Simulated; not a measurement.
## C2H12BNSi2: molecular dynamics (part 1 of 2)

- system: C2H12BNSi2
- method: RKS PBE-d3bj/def2-SVP

The geometry comes from this level: PBE0-D4/def2-TZVP. Figures and captions count atoms from 1; the log counts them from 0 in places.

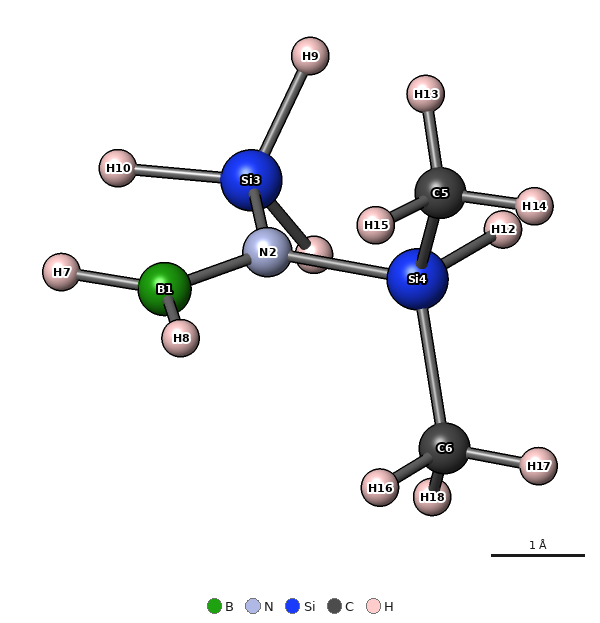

The structure as given in the input (ball-and-stick view, seen at a tilt; atoms are numbered from 1 in the order of the input). Bond lengths as drawn: B–H 1.20 Å, B–N 1.41 Å, C–H 1.09 Å, C–Si 1.86 Å, H–Si 1.48 to 1.49 Å and N–Si 1.75 to 1.77 Å.

Key numbers

```json
{"quantity": "outcome", "value": "finished"}
{"quantity": "mean temperature over the second half", "value": "644 K"}
{"quantity": "trajectory", "value": "50 steps, 100 fs"}
{"quantity": "ensemble", "value": "nvt_nose_hoover"}
{"quantity": "temperature in the input", "value": "1000 K"}
{"quantity": "time step", "value": "2 fs"}
{"quantity": "potential energy (last step)", "value": "−20169.2954 eV"}
{"quantity": "mean-field energy (last step)", "value": "−20168.8355 eV"}
{"quantity": "dispersion energy (last step)", "value": "−0.4599 eV"}
{"quantity": "SCF solution under orbital rotations (last step)", "value": "stable"}
{"quantity": "largest force (length of the vector) (last step)", "value": "5.048 eV/Å"}
{"quantity": "dipole moment (last step)", "value": "1.36 D"}
{"quantity": "hardware", "value": "4 threads of Arm Neoverse V1, 23 GiB of memory available, shared host"}
{"quantity": "wall time", "value": "1.8 min (CPU time 6.9 min)"}
{"quantity": "peak memory", "value": "0.22 GiB"}
```

So short a trajectory is not equilibrated. The temperature stays far from the 1000 K of the thermostat over the second half: the run isn't equilibrated.

Input
```yaml
crystal:
  periodic: [false, false, false]
  atoms:
    - {symbol: B, position_ang: [0.002240, 1.039297, 1.645722]}
    - {symbol: N, position_ang: [-0.128667, -0.179882, 0.958687]}
    - {symbol: Si, position_ang: [-0.459182, -1.681792, 1.789845]}
    - {symbol: Si, position_ang: [0.046599, -0.192658, -0.800129]}
    - {symbol: C, position_ang: [-1.272411, 0.858997, -1.588417]}
    - {symbol: C, position_ang: [1.759314, 0.356193, -1.282310]}
    - {symbol: H, position_ang: [-0.110380, 1.085101, 2.838742]}
    - {symbol: H, position_ang: [0.229744, 2.046015, 1.027289]}
    - {symbol: H, position_ang: [-1.732036, -2.270231, 1.295103]}
    - {symbol: H, position_ang: [-0.558180, -1.415696, 3.244636]}
    - {symbol: H, position_ang: [0.628507, -2.661080, 1.527011]}
    - {symbol: H, position_ang: [-0.150305, -1.619353, -1.193649]}
    - {symbol: H, position_ang: [-2.268315, 0.510368, -1.305694]}
    - {symbol: H, position_ang: [-1.196295, 0.822325, -2.678335]}
    - {symbol: H, position_ang: [-1.174445, 1.901494, -1.275790]}
    - {symbol: H, position_ang: [1.940954, 1.384723, -0.960967]}
    - {symbol: H, position_ang: [1.888962, 0.310946, -2.366855]}
    - {symbol: H, position_ang: [2.516397, -0.283366, -0.822889]}
basis:
  gaussian: {orbitals: def2-SVP}
hamiltonian: {xc: {name: PBE}, dispersion: d3bj}
md: {timestep: 2 fs, n_steps: 50, ensemble: nvt_nose_hoover, temperature: 1000, initial_velocities: maxwell_boltzmann, seed: 180}
```

Launch command:
```bash
dft run in.yaml --threads 4 --pin off --events-out ev --progress --plain --max-ram 11315MiB
```

Log
```
Functional definition: PBE
  name "PBE"
  cite "Perdew, Burke & Ernzerhof, Phys. Rev. Lett. 77, 3865 (1996) doi:10.1103/PhysRevLett.77.3865"
  parent pbe
  parameter kappa = 0.804
  parameter beta = 0.06672455060314922
  exchange = pbe_x(kappa = kappa, mu = beta*pi^2/3)
  correlation = pbe_c(beta = beta)
1730 factors; their error is unknown
mean field evaluation 1: about -20152.3177 eV, gradient 8.8e1 eV
mean field evaluation 2: about -20115.5989 eV, gradient 1.4e2 eV
mean field evaluation 4: about -20170.1902 eV, gradient 1.1e1 eV
mean field evaluation 8: about -20170.4933 eV, gradient 1.2e-1 eV
mean field evaluation 16: about -20170.3951 eV, gradient 3.4e-4 eV
mean field -20170.39508908 eV, -741.2483475388 hartree, gradient 2.6e-5 eV, S^2 0.000000; 0 other end points of the search recorded, 0 dependent functions left out
the calculation of the forces begins
reference -20170.39513589 eV, -741.2483492589 hartree; 32, 32 occupied and 120, 120 virtual orbitals, 1730 factors
md step     0: t =     0.00 fs  T =  1000.0 K  F+E_penalty+E_count = -20170.86278113 eV  E_kin = 2.068160 eV  conserved = -20168.79462114 eV  (29 SCF iters)
these checks for a lower state are left out or cut short: starts, cluster_reference, orbital_swaps, neighbouring_geometries, increment
1730 factors; their error is unknown
mean field -20169.81023282 eV, -741.2268544677 hartree, gradient 2.1e-5 eV, S^2 0.000000; 0 other end points of the search recorded, 0 dependent functions left out
the calculation of the forces begins
reference -20169.81027918 eV, -741.2268561714 hartree; 32, 32 occupied and 120, 120 virtual orbitals, 1730 factors
md step     1: t =     2.00 fs  T =   799.8 K  F+E_penalty+E_count = -20170.27794067 eV  E_kin = 1.654181 eV  conserved = -20168.62379256 eV  (29 SCF iters, 5 dispersion substeps)
[... from here on the SCF iterations and repeated set-up lines of each step are left out, up to the last step ...]
md step     2: t =     4.00 fs  T =   689.3 K  F+E_penalty+E_count = -20170.10284477 eV  E_kin = 1.425673 eV  conserved = -20168.67746254 eV  (29 SCF iters, 5 dispersion substeps)
md step     3: t =     6.00 fs  T =   662.9 K  F+E_penalty+E_count = -20170.06561504 eV  E_kin = 1.370905 eV  conserved = -20168.69557447 eV  (29 SCF iters, 5 dispersion substeps)
md step     4: t =     8.00 fs  T =   581.6 K  F+E_penalty+E_count = -20169.84052898 eV  E_kin = 1.202917 eV  conserved = -20168.63935541 eV  (29 SCF iters, 5 dispersion substeps)
md step     5: t =    10.00 fs  T =   601.4 K  F+E_penalty+E_count = -20169.98560323 eV  E_kin = 1.243694 eV  conserved = -20168.74489320 eV  (29 SCF iters, 5 dispersion substeps)
md step     6: t =    12.00 fs  T =   514.2 K  F+E_penalty+E_count = -20169.67669961 eV  E_kin = 1.063416 eV  conserved = -20168.61781180 eV  (30 SCF iters, 5 dispersion substeps)
md step     7: t =    14.00 fs  T =   588.3 K  F+E_penalty+E_count = -20169.93928431 eV  E_kin = 1.216603 eV  conserved = -20168.72917891 eV  (30 SCF iters, 5 dispersion substeps)
md step     8: t =    16.00 fs  T =   557.0 K  F+E_penalty+E_count = -20169.83619025 eV  E_kin = 1.151960 eV  conserved = -20168.69317246 eV  (29 SCF iters, 5 dispersion substeps)
md step     9: t =    18.00 fs  T =   467.6 K  F+E_penalty+E_count = -20169.60106456 eV  E_kin = 0.967044 eV  conserved = -20168.64553247 eV  (29 SCF iters, 5 dispersion substeps)
md step    10: t =    20.00 fs  T =   587.2 K  F+E_penalty+E_count = -20169.93095792 eV  E_kin = 1.214427 eV  conserved = -20168.73116125 eV  (30 SCF iters, 5 dispersion substeps)
md step    11: t =    22.00 fs  T =   570.4 K  F+E_penalty+E_count = -20169.83293278 eV  E_kin = 1.179629 eV  conserved = -20168.67176715 eV  (29 SCF iters, 5 dispersion substeps)
md step    12: t =    24.00 fs  T =   513.9 K  F+E_penalty+E_count = -20169.75316845 eV  E_kin = 1.062830 eV  conserved = -20168.71279264 eV  (29 SCF iters, 5 dispersion substeps)
md step    13: t =    26.00 fs  T =   455.5 K  F+E_penalty+E_count = -20169.62212948 eV  E_kin = 0.942066 eV  conserved = -20168.70649071 eV  (29 SCF iters, 5 dispersion substeps)
md step    14: t =    28.00 fs  T =   332.3 K  F+E_penalty+E_count = -20169.33061724 eV  E_kin = 0.687225 eV  conserved = -20168.67341427 eV  (29 SCF iters, 5 dispersion substeps)
md step    15: t =    30.00 fs  T =   372.5 K  F+E_penalty+E_count = -20169.44160074 eV  E_kin = 0.770331 eV  conserved = -20168.70491986 eV  (29 SCF iters, 5 dispersion substeps)
md step    16: t =    32.00 fs  T =   357.0 K  F+E_penalty+E_count = -20169.40910666 eV  E_kin = 0.738350 eV  conserved = -20168.70855577 eV  (29 SCF iters, 5 dispersion substeps)
md step    17: t =    34.00 fs  T =   354.7 K  F+E_penalty+E_count = -20169.37829043 eV  E_kin = 0.733676 eV  conserved = -20168.68686271 eV  (31 SCF iters, 5 dispersion substeps)
md step    18: t =    36.00 fs  T =   453.2 K  F+E_penalty+E_count = -20169.60673408 eV  E_kin = 0.937302 eV  conserved = -20168.71719225 eV  (30 SCF iters, 5 dispersion substeps)
md step    19: t =    38.00 fs  T =   400.9 K  F+E_penalty+E_count = -20169.44605845 eV  E_kin = 0.829096 eV  conserved = -20168.67095927 eV  (30 SCF iters, 5 dispersion substeps)
md step    20: t =    40.00 fs  T =   479.0 K  F+E_penalty+E_count = -20169.61793363 eV  E_kin = 0.990576 eV  conserved = -20168.68824841 eV  (30 SCF iters, 5 dispersion substeps)
md step    21: t =    42.00 fs  T =   511.3 K  F+E_penalty+E_count = -20169.72531114 eV  E_kin = 1.057380 eV  conserved = -20168.73704199 eV  (29 SCF iters, 5 dispersion substeps)
md step    22: t =    44.00 fs  T =   468.4 K  F+E_penalty+E_count = -20169.50258173 eV  E_kin = 0.968693 eV  conserved = -20168.61156220 eV  (29 SCF iters, 5 dispersion substeps)
md step    23: t =    46.00 fs  T =   663.9 K  F+E_penalty+E_count = -20170.03079450 eV  E_kin = 1.373106 eV  conserved = -20168.74578558 eV  (29 SCF iters, 5 dispersion substeps)
md step    24: t =    48.00 fs  T =   581.2 K  F+E_penalty+E_count = -20169.77726696 eV  E_kin = 1.202017 eV  conserved = -20168.67520512 eV  (29 SCF iters, 5 dispersion substeps)
md step    25: t =    50.00 fs  T =   540.9 K  F+E_penalty+E_count = -20169.63724859 eV  E_kin = 1.118567 eV  conserved = -20168.62973670 eV  (30 SCF iters, 5 dispersion substeps)
md step    26: t =    52.00 fs  T =   664.6 K  F+E_penalty+E_count = -20170.01232338 eV  E_kin = 1.374478 eV  conserved = -20168.76129601 eV  (29 SCF iters, 5 dispersion substeps)
md step    27: t =    54.00 fs  T =   529.9 K  F+E_penalty+E_count = -20169.53924563 eV  E_kin = 1.095817 eV  conserved = -20168.57952278 eV  (29 SCF iters, 5 dispersion substeps)
md step    28: t =    56.00 fs  T =   622.5 K  F+E_penalty+E_count = -20169.87625559 eV  E_kin = 1.287477 eV  conserved = -20168.73750778 eV  (30 SCF iters, 5 dispersion substeps)
md step    29: t =    58.00 fs  T =   589.4 K  F+E_penalty+E_count = -20169.72262924 eV  E_kin = 1.219030 eV  conserved = -20168.66599376 eV  (29 SCF iters, 5 dispersion substeps)
md step    30: t =    60.00 fs  T =   613.1 K  F+E_penalty+E_count = -20169.73923524 eV  E_kin = 1.267961 eV  conserved = -20168.64760835 eV  (30 SCF iters, 5 dispersion substeps)
md step    31: t =    62.00 fs  T =   737.4 K  F+E_penalty+E_count = -20170.08459115 eV  E_kin = 1.524968 eV  conserved = -20168.75198412 eV  (29 SCF iters, 5 dispersion substeps)
md step    32: t =    64.00 fs  T =   571.0 K  F+E_penalty+E_count = -20169.55281725 eV  E_kin = 1.180879 eV  conserved = -20168.58007986 eV  (29 SCF iters, 5 dispersion substeps)
md step    33: t =    66.00 fs  T =   681.5 K  F+E_penalty+E_count = -20169.93529739 eV  E_kin = 1.409384 eV  conserved = -20168.74949398 eV  (30 SCF iters, 5 dispersion substeps)
md step    34: t =    68.00 fs  T =   666.8 K  F+E_penalty+E_count = -20169.82613836 eV  E_kin = 1.378994 eV  conserved = -20168.68760023 eV  (29 SCF iters, 5 dispersion substeps)
md step    35: t =    70.00 fs  T =   609.4 K  F+E_penalty+E_count = -20169.63473176 eV  E_kin = 1.260279 eV  conserved = -20168.63110657 eV  (29 SCF iters, 5 dispersion substeps)
md step    36: t =    72.00 fs  T =   774.5 K  F+E_penalty+E_count = -20170.06880740 eV  E_kin = 1.601763 eV  conserved = -20168.74150368 eV  (29 SCF iters, 5 dispersion substeps)
md step    37: t =    74.00 fs  T =   682.7 K  F+E_penalty+E_count = -20169.77418999 eV  E_kin = 1.411872 eV  conserved = -20168.65562709 eV  (29 SCF iters, 5 dispersion substeps)
md step    38: t =    76.00 fs  T =   691.2 K  F+E_penalty+E_count = -20169.83063867 eV  E_kin = 1.429445 eV  conserved = -20168.71238728 eV  (29 SCF iters, 5 dispersion substeps)
md step    39: t =    78.00 fs  T =   699.8 K  F+E_penalty+E_count = -20169.83089580 eV  E_kin = 1.447382 eV  conserved = -20168.71290288 eV  (29 SCF iters, 5 dispersion substeps)
md step    40: t =    80.00 fs  T =   581.2 K  F+E_penalty+E_count = -20169.49232553 eV  E_kin = 1.202110 eV  conserved = -20168.63642410 eV  (30 SCF iters, 5 dispersion substeps)
md step    41: t =    82.00 fs  T =   696.9 K  F+E_penalty+E_count = -20169.78742528 eV  E_kin = 1.441229 eV  conserved = -20168.70928375 eV  (29 SCF iters, 5 dispersion substeps)
md step    42: t =    84.00 fs  T =   687.0 K  F+E_penalty+E_count = -20169.76361241 eV  E_kin = 1.420768 eV  conserved = -20168.72420920 eV  (29 SCF iters, 5 dispersion substeps)
md step    43: t =    86.00 fs  T =   620.6 K  F+E_penalty+E_count = -20169.53150772 eV  E_kin = 1.283584 eV  conserved = -20168.64652969 eV  (29 SCF iters, 5 dispersion substeps)
md step    44: t =    88.00 fs  T =   660.2 K  F+E_penalty+E_count = -20169.67909867 eV  E_kin = 1.365453 eV  conserved = -20168.72912040 eV  (29 SCF iters, 5 dispersion substeps)
md step    45: t =    90.00 fs  T =   518.1 K  F+E_penalty+E_count = -20169.25689034 eV  E_kin = 1.071450 eV  conserved = -20168.61639720 eV  (30 SCF iters, 5 dispersion substeps)
md step    46: t =    92.00 fs  T =   649.0 K  F+E_penalty+E_count = -20169.58466504 eV  E_kin = 1.342231 eV  conserved = -20168.68872028 eV  (30 SCF iters, 5 dispersion substeps)
md step    47: t =    94.00 fs  T =   722.5 K  F+E_penalty+E_count = -20169.77100514 eV  E_kin = 1.494247 eV  conserved = -20168.74093736 eV  (29 SCF iters, 5 dispersion substeps)
md step    48: t =    96.00 fs  T =   623.4 K  F+E_penalty+E_count = -20169.38081591 eV  E_kin = 1.289257 eV  conserved = -20168.57309302 eV  (30 SCF iters, 5 dispersion substeps)
md step    49: t =    98.00 fs  T =   735.1 K  F+E_penalty+E_count = -20169.75902153 eV  E_kin = 1.520383 eV  conserved = -20168.73748784 eV  (29 SCF iters, 5 dispersion substeps)
these checks for a lower state are left out or cut short: starts, cluster_reference, orbital_swaps, neighbouring_geometries, increment
1730 factors; their error is unknown
mean field -20168.83546192 eV, -741.1910322978 hartree, gradient 1.7e-5 eV, S^2 0.000000; 0 other end points of the search recorded, 0 dependent functions left out
the calculation of the forces begins
reference -20168.83550762 eV, -741.1910339773 hartree; 32, 32 occupied and 120, 120 virtual orbitals, 1730 factors
1730 factors; their error is unknown
mean field evaluation 416: about -20165.7083 eV, gradient 3.6e1 eV
mean field -20168.83546192 eV, -741.1910322978 hartree, gradient 1.8e-5 eV, S^2 0.000000; 1 other end points of the search recorded, 0 dependent functions left out
the calculation of the forces begins
reference -20168.83550762 eV, -741.1910339773 hartree; 32, 32 occupied and 120, 120 virtual orbitals, 1730 factors
md step    50: t =   100.00 fs  T =   577.5 K  F+E_penalty+E_count = -20169.29532832 eV  E_kin = 1.194407 eV  conserved = -20168.61626263 eV  (30 SCF iters, 5 dispersion substeps)
```

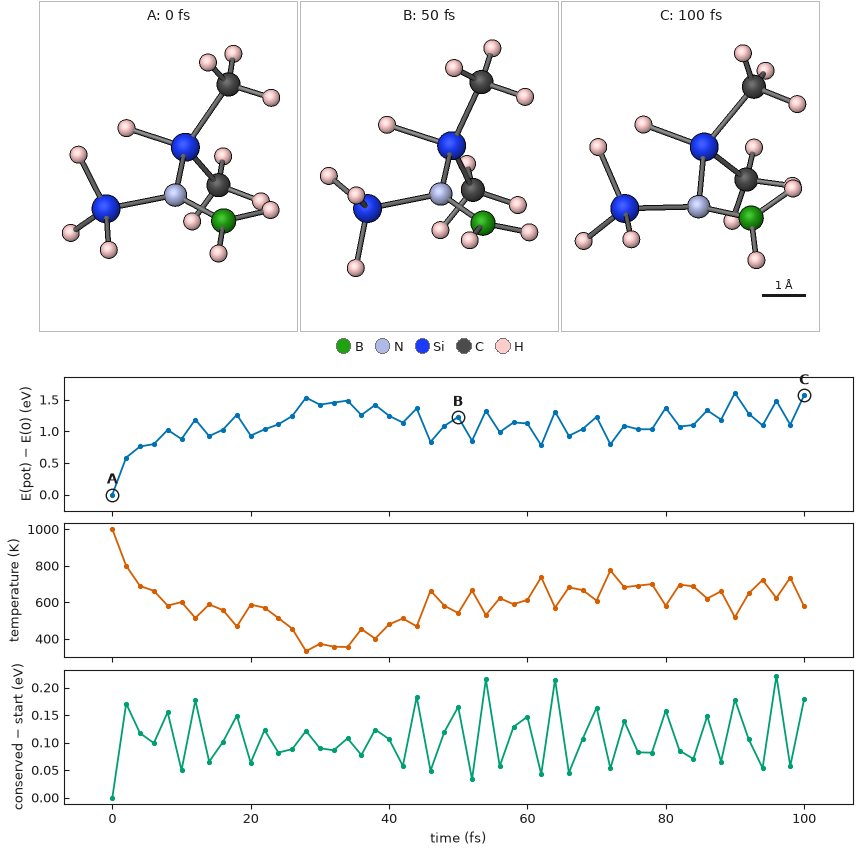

Frames of the molecular dynamics (ball-and-stick, seen at a tilt) above the curves, on which the letters mark them. The trajectory kept here has 51 frames over 100 fs. The temperature starts at 1000 K, ranges from 332 to 1000 K and averages 644 K over the second half. The potential energy ends 1.567 eV above its first value. The conserved quantity stays within 0.22 eV. After an unweighted best fit of the last frame on the first, the root-mean-square displacement is 1.10 Å, and H11 has moved furthest (2.66 Å).

```
Total energy: -20169.29537402 eV, -741.2079337559 hartree
Atom 0 at     0.092737     1.128699     1.581095 Å, force     0.372035    -0.779646     0.908838 eV/Å
Atom 1 at     0.193877    -0.202601     1.037644 Å, force    -2.147026    -0.941768     0.153431 eV/Å
Atom 2 at    -0.496691    -1.763869     1.819543 Å, force     0.389742     0.821634     0.657239 eV/Å
Atom 3 at    -0.070501    -0.257436    -0.743664 Å, force     2.049047    -0.280424    -0.882253 eV/Å
Atom 4 at    -1.159388     0.966233    -1.607129 Å, force    -2.153755     2.868076     3.551660 eV/Å
Atom 5 at     1.596177     0.427971    -1.425109 Å, force     2.066413    -0.495392     1.288933 eV/Å
Atom 6 at     0.354037     1.364756     2.760388 Å, force    -0.191163    -0.301787    -0.089570 eV/Å
Atom 7 at    -0.228117     2.088058     0.931946 Å, force     0.133869     0.208094    -0.495827 eV/Å
Atom 8 at     0.554038    -2.893861     1.764124 Å, force    -0.422689     0.520862     0.061855 eV/Å
Atom 9 at    -1.757993    -2.317054     1.056977 Å, force     0.784619     0.611301     0.453394 eV/Å
Atom 10 at    -0.874401    -1.369165     3.313933 Å, force     0.290633    -0.449152    -1.186135 eV/Å
Atom 11 at    -0.334587    -1.732139    -1.270763 Å, force     0.153833     0.996080     0.632855 eV/Å
Atom 12 at    -2.273605     0.867479    -1.547442 Å, force     0.351898    -0.543695    -0.493642 eV/Å
Atom 13 at    -0.769978     1.064893    -2.586379 Å, force     0.297117     0.286381    -1.738715 eV/Å
Atom 14 at    -1.113539     2.064478    -1.026363 Å, force     0.508674    -2.446379    -1.434523 eV/Å
Atom 15 at     1.681754     1.530856    -1.271537 Å, force    -0.140018    -0.134388     0.804048 eV/Å
Atom 16 at     1.549339     0.483161    -2.483020 Å, force    -0.137833    -0.542127    -2.084907 eV/Å
Atom 17 at     2.680001    -0.024656    -1.193529 Å, force    -2.205397     0.602330    -0.106682 eV/Å
Dipole moment:    -0.195025    -0.092667    -0.183848 e Å
```
